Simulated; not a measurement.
# B_i (void) in CaO (Fm-3m), charge −1

How does the lattice of CaO (Fm-3m) respond to B_i (void) at charge −1, and which states lie at the filling edge? The model is a cell of 54 host atoms with 1 B put in.

Method: plane-wave PAW DFT, r2SCAN; relaxation and single points of a defect supercell at fixed charge in a uniform background.

## Step 1: Starting point

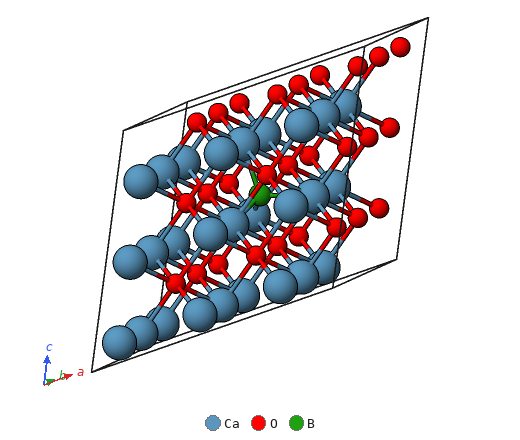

The starting structure, seen slightly off an axis (calcium blue, oxygen red, boron green). Bonds to atoms that aren't drawn are left out.

The cell holds 55 atoms: 27 Ca, 27 O and 1 B. Cell: a = 10.173 Å, b = 10.173 Å, c = 10.173 Å, α = 60.0°, β = 60.0°, γ = 60.0°. It derives from CaO (space group Fm-3m). Nearest the centre at fractional (0.083, 0.750, 0.750): B55 at 0.00 Å, O54 at 2.08 Å, Ca17 at 2.08 Å, Ca5 at 2.08 Å, O16 at 2.08 Å, O12 at 2.08 Å, Ca13 at 2.08 Å, Ca35 at 2.08 Å. The cell carries charge −1.

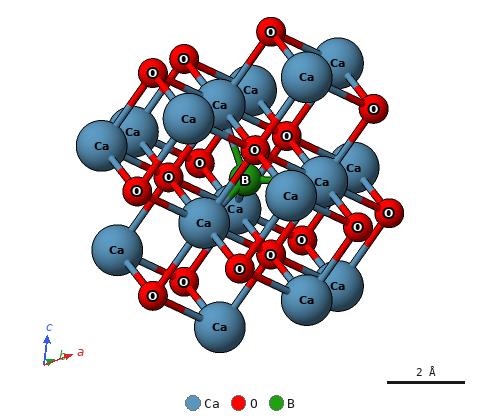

The atoms within 5 Å of the centre.

Structure file:

```xyz
55
Lattice="0.0000 7.1931 7.1931 7.1931 0.0000 7.1931 7.1931 7.1931 0.0000" Properties=species:S:1:pos:R:3 pbc="T T T"
Ca    0.0000    0.0000    0.0000
O     2.3977    2.3977    2.3977
Ca    2.3977    2.3977    0.0000
O     4.7954    4.7954    2.3977
Ca    4.7954    4.7954    0.0000
O     7.1931    7.1931    2.3977
Ca    2.3977    0.0000    2.3977
O     4.7954    2.3977    4.7954
Ca    4.7954    2.3977    2.3977
O     7.1931    4.7954    4.7954
Ca    7.1931    4.7954    2.3977
O     9.5908    7.1931    4.7954
Ca    4.7954    0.0000    4.7954
O     7.1931    2.3977    7.1931
Ca    7.1931    2.3977    4.7954
O     9.5908    4.7954    7.1931
Ca    9.5908    4.7954    4.7954
O    11.9885    7.1931    7.1931
Ca    0.0000    2.3977    2.3977
O     2.3977    4.7954    4.7954
Ca    2.3977    4.7954    2.3977
O     4.7954    7.1931    4.7954
Ca    4.7954    7.1931    2.3977
O     7.1931    9.5908    4.7954
Ca    2.3977    2.3977    4.7954
O     4.7954    4.7954    7.1931
Ca    4.7954    4.7954    4.7954
O     7.1931    7.1931    7.1931
Ca    7.1931    7.1931    4.7954
O     9.5908    9.5908    7.1931
Ca    4.7954    2.3977    7.1931
O     7.1931    4.7954    9.5908
Ca    7.1931    4.7954    7.1931
O     9.5908    7.1931    9.5908
Ca    9.5908    7.1931    7.1931
O    11.9885    9.5908    9.5908
Ca    0.0000    4.7954    4.7954
O     2.3977    7.1931    7.1931
Ca    2.3977    7.1931    4.7954
O     4.7954    9.5908    7.1931
Ca    4.7954    9.5908    4.7954
O     7.1931   11.9885    7.1931
Ca    2.3977    4.7954    7.1931
O     4.7954    7.1931    9.5908
Ca    4.7954    7.1931    7.1931
O     7.1931    9.5908    9.5908
Ca    7.1931    9.5908    7.1931
O     9.5908   11.9885    9.5908
Ca    4.7954    4.7954    9.5908
O     7.1931    7.1931   11.9885
Ca    7.1931    7.1931    9.5908
O     9.5908    9.5908   11.9885
Ca    9.5908    9.5908    9.5908
O    11.9885   11.9885   11.9885
B    10.7896    5.9942    5.9942
```

Known beforehand: the electronic dielectric constant, 3.85, and the static one, 16.67, computed on the host (DFPT, PBEsol, on the r2SCAN cell), and a cell off the functional's own equilibrium shifts the ionic part.

The cell's shortest repeat is 10.2 Å.

The run is spin-polarised, with the moment locked to 2 μB.

## Step 2: Relaxing the atoms, r2SCAN

Each atom starts 0.05 Å or so off its site in a random direction: a symmetric start keeps its symmetry, and would miss off-centre moves and Jahn–Teller distortions. Forces are taken at one point at (¼, ¼, ¼). The cell holds 1 electron more than the neutral one, with a uniform background that keeps it neutral on the whole. The moment is locked at 2 μB to get this spin state; other moments, where tried, are runs of their own.

The input, qm1_M2.relax/input.yaml:

```yaml
crystal:
  lattice:
    - [0.0, 2.39769239, 2.39769239]
    - [2.39769239, 0.0, 2.39769239]
    - [2.39769239, 2.39769239, 0.0]
  atoms:
    - { symbol: Ca, position: [0.0, 0.0, 0.0] }
    - { symbol: O, position: [0.5, 0.5, 0.5] }
  supercell: [3, 3, 3]
  defects: [{ interstitial: { symbol: B, position: [0.083333, 0.75, 0.75] } }]
total_charge: -1
basis:
  ecutwfc: 500
  xc_grid: 2
hamiltonian:
  xc: r2scan
  pseudopotentials: { kind: paw, paw: { folder: soft_1 } }
kpoints:
  mp_grid: { grid: [1, 1, 1], shift: [0.25, 0.25, 0.25] }
magnetization:
  spin_polarized: true
  initial_magnetization: 2
  spin_locking: { lock_magnetization: hard }
scf:
  occupations: { method: fixed }
  max_iter: 80
output:
  forces: true
  charged_corrections: { epsilon: 3.85, static_epsilon: 16.67 }
relax:
  f_tol: 0.02
  max_steps: 80
  random_displacement: { amplitude: 0.05, seed: 6399 }
checkpoint:
  write: "../qm1_M2.relax.run"
  compress: false
  write_wavefunctions: true
  write_every: 100000
```

Launch:

```
$ dft run input.yaml --threads 4 --pin off --max-ram 15073MiB --backend cpu --events-out ev --progress --plain --runs-dir out
```

Numbers of over 12 decimals in the logs are rounded to 6 here.

Output:

```text
[... repeated set-up lines and file paths are left out, and long positions are rounded to six places ...]
Warning: This run holds its total moment fixed (magnetization.spin_locking.lock_magnetization: hard) and mixes its density by anderson or broyden (scf.mixing.algorithm, typed or taken by auto). [...]
Engine: dft, aarch64-unknown-linux-gnu
Pseudopotentials: kind: paw
Pseudopotential: Ca, paw, valence charge 10, recommended cutoff 500 eV (meta_gga), soft_1/Ca.paw
Pseudopotential: O, paw, valence charge 6, recommended cutoff 500 eV (meta_gga), soft_1/O.paw
Pseudopotential: B, paw, valence charge 3, recommended cutoff 500 eV (meta_gga), soft_1/B.paw
Functional definition: r2SCAN
  parameter k0 = 0.174
  parameter k1 = 0.065
  parameter a1 = 4.9479
  exchange = r2scan_x(k0 = k0, k1 = k1, a1 = a1)
  correlation = r2scan_c
Crystal: 55 atoms, lattice volume = 744.345 Å³
Basis set: ecut = 500 eV, 18883 PW (Γ), exchange–correlation on 150×150×150 points (8 copies of the dense FFT grid, shifted against one another)
Bands: 274, of which v1, the nominal top of the filled ones, is band 218 counted from 1 (217 counted from 0)
Symmetry: 1 space group operations
k-points: 1
Non-local potential: Ca, projectors of the file, l = 0: 3, l = 1: 2, l = 2: 2
Non-local potential: O, projectors of the file, l = 0: 2, l = 1: 2, l = 2: 1
Non-local potential: B, projectors of the file, l = 0: 2, l = 1: 2, l = 2: 1
PAW form: soft (Blöchl's): semilocal exchange-correlation on the pseudo side does not see the compensation charge
PAW frozen core: Ca, regenerated for the run's functional (the file was generated under x = pbe(κ = 0.804, μ = 0.219515), c = pbe(β = 0.066725))
PAW frozen core: O, regenerated for the run's functional (the file was generated under x = pbe(κ = 0.804, μ = 0.219515), c = pbe(β = 0.066725))
PAW frozen core: B, regenerated for the run's functional (the file was generated under x = pbe(κ = 0.804, μ = 0.219515), c = pbe(β = 0.066725))
PAW one-centre angular grid: Ca, 302 points (default); XC on 160 Gauss nodes
PAW one-centre angular grid: O, 302 points (default); XC on 160 Gauss nodes
PAW one-centre angular grid: B, 302 points (default); XC on 223 of its mesh's 2233 points in the sphere
Initial density: superposition of atomic densities (chi_scale 0.1, normalization cell, long waves kept (reshape's long-wave potential 0.04 eV rms))
Starting moments: Σ|m| = 2 μB on 55 of 55 sites
Initial wavefunctions: pseudopotential atomic-orbital guess
Functional: x = r2scan, c = r2scan; τ floored in thin density (d = 2e-4 eV/Å³)
SCF iter   1: F=—  HF=-64779.031835 eV  |F-HF|=—  |Δ(HF+E_count)|=         —  Δρ=4.91e-2 (↑4.91e-2 ↓4.77e-2)  dr2=6.50e1  dr2_τ=4.41e-1  dr2_m=2.51e-1  M=2.000 μB ∫|m|=2.026 μB  β_m=1.20  ethr=3.10e-3  ⟨swp⟩=9.0  Hψ=2346  notcnv=0  defer=107
preconditioner: auto → Resta (q_TF=auto, 2.496 Å⁻¹)  ε∞=3.2  [insulator: Δε(μ)=0.130 eV  Ē_g=18.078 eV  n_scr=180 (ndim 8)  ℏωp=26.6 eV  f_vac=0.000  ε∞_Penn≈3.2]
spin=Collinear: Resta preconditioning applied to the charge; magnetization (m = ρ↑ − ρ↓) channel mixes plain (no charge-response kernel on spin).
SCF iter   2: F=—  HF=-64771.520317 eV  |F-HF|=—  |Δ(HF+E_count)|=    7.51e0  Δρ=1.98e-2 (↑1.98e-2 ↓1.87e-2)  dr2=1.24e1  dr2_τ=2.62e-1  dr2_m=4.20e-2  M=2.000 μB ∫|m|=2.080 μB  β_m=1.20  ethr=3.10e-3  ⟨swp⟩=4.0  Hψ=1138  notcnv=0  defer=105  κ⁻¹=1.0e0(r=1)
SCF iter   3: F=—  HF=-64771.118235 eV  |F-HF|=—  |Δ(HF+E_count)|=   4.02e-1  Δρ=1.21e-2 (↑1.18e-2 ↓1.21e-2)  dr2=4.72e0  dr2_τ=5.02e-2  dr2_m=5.75e-3  M=2.000 μB ∫|m|=2.090 μB  β_m=1.20  ethr=2.83e-3  ⟨swp⟩=3.5  Hψ=783  notcnv=0  defer=105  κ⁻¹=4.5e-2(r=2)
SCF iter   4: F=—  HF=-64772.444401 eV  |F-HF|=—  |Δ(HF+E_count)|=    1.33e0  Δρ=6.59e-3 (↑6.59e-3 ↓5.81e-3)  dr2=1.36e0  dr2_τ=1.46e-2  dr2_m=1.88e-2  M=2.000 μB ∫|m|=2.076 μB  β_m=1.20  ethr=1.08e-3  ⟨swp⟩=3.5  Hψ=1031  notcnv=0  defer=104  κ⁻¹=8.0e-3(r=3)
SCF iter   5: F=—  HF=-64772.578143 eV  |F-HF|=—  |Δ(HF+E_count)|=   1.34e-1  Δρ=4.13e-3 (↑4.11e-3 ↓4.13e-3)  dr2=4.26e-1  dr2_τ=7.61e-3  dr2_m=6.90e-3  M=2.000 μB ∫|m|=2.091 μB  β_m=1.20  ethr=3.13e-4  ⟨swp⟩=4.5  Hψ=732  notcnv=0  defer=108  κ⁻¹=7.7e-3(r=4)
SCF iter   6: F=—  HF=-64772.729532 eV  |F-HF|=—  |Δ(HF+E_count)|=   1.51e-1  Δρ=2.72e-3 (↑2.72e-3 ↓1.99e-3)  dr2=1.52e-1  dr2_τ=3.01e-3  dr2_m=8.29e-3  M=2.000 μB ∫|m|=2.108 μB  β_m=1.20  ethr=9.76e-5  ⟨swp⟩=5.5  Hψ=1140  notcnv=0  defer=108  κ⁻¹=7.4e-4(r=5)
SCF iter   7: F=—  HF=-64772.741924 eV  |F-HF|=—  |Δ(HF+E_count)|=   1.24e-2  Δρ=1.45e-3 (↑1.45e-3 ↓1.38e-3)  dr2=3.46e-2  dr2_τ=7.74e-4  dr2_m=2.79e-4  M=2.000 μB ∫|m|=2.099 μB  β_m=1.20  ethr=3.48e-5  ⟨swp⟩=6.0  Hψ=780  notcnv=0  defer=108  κ⁻¹=2.5e-4(r=6)
SCF iter   8: F=—  HF=-64772.751876 eV  |F-HF|=—  |Δ(HF+E_count)|=   9.95e-3  Δρ=7.28e-4 (↑7.28e-4 ↓4.63e-4)  dr2=8.69e-3  dr2_τ=1.55e-4  dr2_m=9.24e-4  M=2.000 μB ∫|m|=2.107 μB  β_m=1.20  ethr=7.93e-6  ⟨swp⟩=4.5  Hψ=922  notcnv=0  defer=108  κ⁻¹=7.1e-5(r=7)
SCF iter   9: F=—  HF=-64772.755545 eV  |F-HF|=—  |Δ(HF+E_count)|=   3.67e-3  Δρ=2.72e-4 (↑2.72e-4 ↓2.58e-4)  dr2=1.16e-3  dr2_τ=2.23e-5  dr2_m=2.23e-5  M=2.000 μB ∫|m|=2.110 μB  β_m=1.20  ethr=1.99e-6  ⟨swp⟩=4.5  Hψ=856  notcnv=0  defer=108  κ⁻¹=9.9e-6(r=8)
SCF iter  10: F=—  HF=-64772.756110 eV  |F-HF|=—  |Δ(HF+E_count)|=   5.65e-4  Δρ=1.71e-4 (↑1.71e-4 ↓1.60e-4)  dr2=4.39e-4  dr2_τ=8.36e-6  dr2_m=1.65e-5  M=2.000 μB ∫|m|=2.110 μB  β_m=1.20  ethr=2.65e-7  ⟨swp⟩=3.5  Hψ=867  notcnv=0  defer=108  κ⁻¹=2.4e-5(r=8)
SCF iter  11: F=—  HF=-64772.756422 eV  |F-HF|=—  |Δ(HF+E_count)|=   3.12e-4  Δρ=1.06e-4 (↑1.06e-4 ↓7.34e-5)  dr2=1.52e-4  dr2_τ=1.21e-6  dr2_m=1.21e-5  M=2.000 μB ∫|m|=2.114 μB  β_m=1.20  ethr=1.01e-7  ⟨swp⟩=4.0  Hψ=1013  notcnv=0  defer=108  κ⁻¹=7.3e-6(r=8)
SCF iter  12: F=—  HF=-64772.756519 eV  |F-HF|=—  |Δ(HF+E_count)|=   9.64e-5  Δρ=9.56e-5 (↑9.56e-5 ↓6.04e-5)  dr2=1.13e-4  dr2_τ=6.55e-7  dr2_m=9.10e-6  M=2.000 μB ∫|m|=2.115 μB  β_m=1.20  ethr=3.49e-8  ⟨swp⟩=4.5  Hψ=1057  notcnv=0  defer=108  κ⁻¹=1.0e-5(r=8)
SCF iter  13: F=—  HF=-64772.756607 eV  |F-HF|=—  |Δ(HF+E_count)|=   8.84e-5  Δρ=7.49e-5 (↑7.49e-5 ↓5.44e-5)  dr2=7.14e-5  dr2_τ=6.09e-7  dr2_m=5.50e-6  M=2.000 μB ∫|m|=2.118 μB  β_m=1.20  ethr=2.59e-8  ⟨swp⟩=4.5  Hψ=1012  notcnv=0  defer=108  κ⁻¹=6.6e-6(r=8)
SCF iter  14: F=—  HF=-64772.756706 eV  |F-HF|=—  |Δ(HF+E_count)|=   9.87e-5  Δρ=4.52e-5 (↑4.52e-5 ↓3.85e-5)  dr2=2.61e-5  dr2_τ=5.08e-7  dr2_m=2.49e-6  M=2.000 μB ∫|m|=2.122 μB  β_m=1.20  ethr=1.64e-8  ⟨swp⟩=5.0  Hψ=1097  notcnv=0  defer=108  κ⁻¹=1.2e-5(r=8)
[...]
SCF iter   1: F=—  HF=-64780.588665 eV  |F-HF|=—  |Δ(HF+E_count)|=         —  Δρ=2.38e-4 (↑2.38e-4 ↓2.32e-4)  dr2=1.12e-3  dr2_τ=4.39e-3  dr2_m=1.76e-5  M=2.000 μB ∫|m|=2.121 μB  β_m=1.20  ethr=5.86e-6  ⟨swp⟩=5.0  Hψ=1136  notcnv=0  defer=108
SCF iter   2: F=—  HF=-64780.590783 eV  |F-HF|=—  |Δ(HF+E_count)|=   2.12e-3  Δρ=1.48e-4 (↑1.47e-4 ↓1.48e-4)  dr2=5.01e-4  dr2_τ=1.05e-5  dr2_m=6.63e-7  M=2.000 μB ∫|m|=2.121 μB  β_m=1.20  ethr=2.56e-7  ⟨swp⟩=2.0  Hψ=1024  notcnv=0  defer=108  κ⁻¹=1.0e0(r=1)
SCF iter   3: F=—  HF=-64780.590711 eV  |F-HF|=—  |Δ(HF+E_count)|=   7.18e-5  Δρ=8.13e-5 (↑8.13e-5 ↓8.04e-5)  dr2=1.44e-4  dr2_τ=3.26e-6  dr2_m=1.06e-7  M=2.000 μB ∫|m|=2.121 μB  β_m=1.20  ethr=1.15e-7  ⟨swp⟩=2.0  Hψ=832  notcnv=0  defer=107  κ⁻¹=2.6e-2(r=2)
SCF iter   4: F=—  HF=-64780.590728 eV  |F-HF|=—  |Δ(HF+E_count)|=   1.76e-5  Δρ=2.61e-5 (↑2.57e-5 ↓2.61e-5)  dr2=1.38e-5  dr2_τ=3.39e-7  dr2_m=7.45e-8  M=2.000 μB ∫|m|=2.121 μB  β_m=1.20  ethr=3.30e-8  ⟨swp⟩=2.0  Hψ=832  notcnv=0  defer=99  κ⁻¹=8.5e-4(r=3)
SCF iter   5: F=—  HF=-64780.592214 eV  |F-HF|=—  |Δ(HF+E_count)|=   1.49e-3  Δρ=1.22e-5 (↑1.22e-5 ↓1.22e-5)  dr2=3.70e-6  dr2_τ=7.54e-8  dr2_m=1.18e-8  M=2.000 μB ∫|m|=2.121 μB  β_m=1.20  ethr=3.17e-9  ⟨swp⟩=2.0  Hψ=832  notcnv=0  defer=98  κ⁻¹=2.8e-4(r=4)
SCF iter   6: F=—  HF=-64780.592215 eV  |F-HF|=—  |Δ(HF+E_count)|=   6.55e-7  Δρ=4.12e-6 (↑4.12e-6 ↓4.05e-6)  dr2=2.95e-7  dr2_τ=8.99e-9  dr2_m=1.25e-8  M=2.000 μB ∫|m|=2.121 μB  β_m=1.20  ethr=8.49e-10  ⟨swp⟩=2.0  Hψ=832  notcnv=0  defer=98  κ⁻¹=5.7e-5(r=5)
SCF iter   7: F=-64780.592215 eV  HF=-64780.592215 eV  |F-HF|=4.40e-8  |Δ(HF+E_count)|=   1.61e-7  Δρ=2.72e-6 (↑2.70e-6 ↓2.72e-6)  dr2=9.37e-8  dr2_τ=3.66e-9  dr2_m=5.97e-10  M=2.000 μB ∫|m|=2.121 μB  ethr=2.29e-11  ⟨swp⟩=4.0  Hψ=1513  notcnv=0
SCF 16 converged in 7 iterations: F = -64780.592215 eV  dr2 = 9.37e-8
relax step  16: F+E_penalty+E_count = -64780.59221482 eV  Δ(F+E_penalty+E_count) = -1.043e-3 eV  max|allowed force component| = 1.199e-2 eV/Å  Δτ_max = 0.0069 Å  (7 SCF iters, accepted)
NSCF: frozen V_eff on 1 k-points
the band table was solved once a step of the walk had ended and its energy, with any forces and stress, was formed, with the checks that follow a solve (2452 applications of the Hamiltonian). They found nothing against the state; [...]
iter 1 solved again at ethr=2.15e-11 eV; its pass at ethr=3.10e-3 eV (dr2=9.38e-8 eV) is discarded
SCF iter   1: F=—  HF=-64780.592215 eV  |F-HF|=—  |Δ(HF+E_count)|=         —  Δρ=2.72e-6 (↑2.70e-6 ↓2.72e-6)  dr2=9.37e-8  dr2_τ=3.66e-9  dr2_m=5.97e-10  M=2.000 μB ∫|m|=2.121 μB  β_m=1.20  ethr=2.15e-11  ⟨swp⟩=1.0  Hψ=1528  notcnv=0
SCF iter   2: F=-64780.592215 eV  HF=-64780.592215 eV  |F-HF|=3.13e-8  |Δ(HF+E_count)|=   2.47e-8  Δρ=1.94e-6 (↑1.94e-6 ↓1.93e-6)  dr2=5.05e-8  dr2_τ=1.89e-9  dr2_m=2.99e-11  M=2.000 μB ∫|m|=2.121 μB  ethr=2.15e-11  ⟨swp⟩=3.0  Hψ=1158  notcnv=0
SCF 17 converged in 2 iterations: F = -64780.592215 eV  dr2 = 5.05e-8
NSCF: frozen V_eff on 1 k-points
the band table was solved once a step of the walk had ended and its energy, with any forces and stress, was formed, with the checks that follow a solve (1777 applications of the Hamiltonian). They found nothing against the state; [...]
SCF converged after 2 iterations
Stability not checked: this state was not tested for a lower state beside it, because the mixer in use, unlike msr1, does not test its closes by its own steps (another_mixer; see scf.mixing.algorithm and scf.lower_state_search)
Magnetization: 2.0000 μB (219.0000 up, 217.0000 down)
Absolute magnetization: 2.1286 μB (∫|ρ↑−ρ↓|, with the PAW one-centre terms)
Spin contamination: 0.0174 ħ² per cell (⟨S²⟩ above its minimum at these occupations)
Per-site moments (μB) at R_I (Å): [(0.031273, 0.884845), (-3.30467031994753e-5, 0.981822), (0.000358192, 0.935927), [... 52 left out ...]
Free energy (F): -64780.592215 eV
Harris-Foulkes:  -64780.592215 eV  (|F-HF|=3.13e-8)
Internal energy: -64780.592215 eV  (E = F + TS)
E sigma→0 (E₀):  -64780.592215 eV
Fermi energy:    10.622242 (↑ 10.622242, ↓ 8.211370) eV
--- Per-component energies (eV) ---
  E_band       = -2980.078697
  E_kinetic    = 11610.987986
  E_local      = -24090.020885  (includes V_loc(G=0)·N_el)
  E_nonlocal   = 3830.876853
  E_hartree    = 8025.740865
  E_xc         = -5450.391465
  E_vxc        = -7756.547980  (∫ρ·V_xc dr)
  E_paw        = -28051.768608  (= ΣΔE_a)
  E_vpaw       = -3101.605444  (= ΣTr[D̂ρ^β])
  E_aug_tail   = 0.007236  (compensation charges beyond the density's cutoff)
  E_vtau       = 474.742089  (kinetic-family band-sum trace: ∫τ·v_τ [+ j·A + Jᵃ·Aᵃ] dr)
  E_ewald      = -30649.185375
  E_core_change = -6.838822  (= ΣΔE_core)
  E_smearing   = -0.000000  (= −TS)
  E_closure    = 0.000000  (closes the sum)
  E_deformation_potential = -19.501824  (in the stress; not in F)
  Σ components = -64780.592215   (vs F -64780.592215, Δ=0.00e0)
--- Forces (eV/Å), atoms counted from 1 ---
  atom   1  Ca     0.00376058    -0.00451936    -0.00524640
  atom   2  O     -0.00182024    -0.00085481    -0.00152645
  [... 2 atoms left out ...]
  atom   5  Ca     0.00100625     0.00132977     0.00069186
  [... 6 atoms left out ...]
  atom  12  O      0.00258500    -0.00042597     0.00426052
  atom  13  Ca     0.00002075     0.00072532     0.00053570
  [... 2 atoms left out ...]
  atom  16  O     -0.00040356    -0.00179325     0.00056685
  atom  17  Ca     0.00145610     0.00140743     0.00002195
  atom  18  O      0.01236380     0.00940076     0.00863120
  [... 16 atoms left out ...]
  atom  35  Ca     0.00042097     0.00051066    -0.00012869
  [... 12 atoms left out ...]
  atom  48  O      0.00087239     0.00198276     0.00399654
  [... 5 atoms left out ...]
  atom  54  O      0.00127179     0.00026622     0.00311494
  atom  55  B     -0.00698264    -0.00104868    -0.00554407
  max |Σ_I F_I| component: 2.45e-2 eV/Å
--- Charged-cell corrections in eV (Makov–Payne, q = -1.000 e, ε = 16.670) ---
  F (periodic)     = -64780.592215  (uncorrected; the corrections below are reported, never added to it)
  E_corr1          = +0.137647  (monopole, q²α_M/2εL)
  F Makov-Payne    = -64780.454568  (F + E_corr1; no measured alignment; for a localised charge, not one spread in a band: unchecked)
  no potential alignment in this run, which stands beside a crystal: run the host's input off dft write-host-input, and read the two finished runs by dft place-levels (neither reads a slab, a wire or a sheet, whose cell leaves a vacuum)
--- Band table (eV) ---
  k-point 0 ↑: bands = ["-31.6046", "-31.5396", "-31.5065", "-31.5062", [... 266 left out ...] "15.9743", "15.9746", "16.0017", "16.0530"]
  k-point 0 ↓: bands = ["-31.6035", "-31.5389", "-31.5062", "-31.5058", [... 266 left out ...] "15.9898", "15.9900", "16.0224", "16.0884"]
--- Relaxed structure (16 steps of the walk, 16 accepted, 0 SCFs on fresh bases) ---
  F+E_penalty+E_count = -64780.59221482 eV   max|allowed force component| = 1.199e-2 eV/Å
  atoms:
    - { symbol: Ca, position: [-0.023194, 0.008886, 0.009644] }
    - { symbol: O, position: [0.163073, 0.163606, 0.164439] }
    [... 2 atoms left out ...]
    - { symbol: Ca, position: [-0.008963, 0.002543, 0.658849] }
    [... 6 atoms left out ...]
    - { symbol: O, position: [0.163253, 0.496336, 0.831036] }
    - { symbol: Ca, position: [-0.008980, 0.658057, 0.003349] }
    [... 2 atoms left out ...]
    - { symbol: O, position: [0.163254, 0.830191, 0.497266] }
    - { symbol: Ca, position: [-0.002768, 0.664156, 0.664988] }
    - { symbol: O, position: [0.220325, 0.887099, 0.887997] }
    [... 16 atoms left out ...]
    - { symbol: Ca, position: [0.335574, 0.658043, 0.658832] }
    [... 12 atoms left out ...]
    - { symbol: O, position: [0.829991, 0.496950, 0.832368] }
    [... 5 atoms left out ...]
    - { symbol: O, position: [0.829422, 0.830193, 0.831045] }
    - { symbol: B, position: [0.165427, 0.832571, 0.833218] }
```

Elapsed: 9.6 min, on 4 threads of Arm Neoverse V1, shared host; peak memory 3.2 GiB; 38 min of CPU time.

(Continued in part 2 of 2.)

[Logs are printed without paths, hosts, clocks, repeated set-up lines and the standing remarks that a program may print on its own settings, such as how far it seeks lower states.]

[Hosts, paths, dates, database ids (printed as entryN), source tags and the programs' standing remarks are cut or masked in the printed files.]

[A defect's name tells the site on which it was built; relaxed atoms can leave that site.]

[For some hosts the program warned that the k-mesh of the response run may be too coarse for force constants and the static dielectric constant; such warnings are not shown here.]
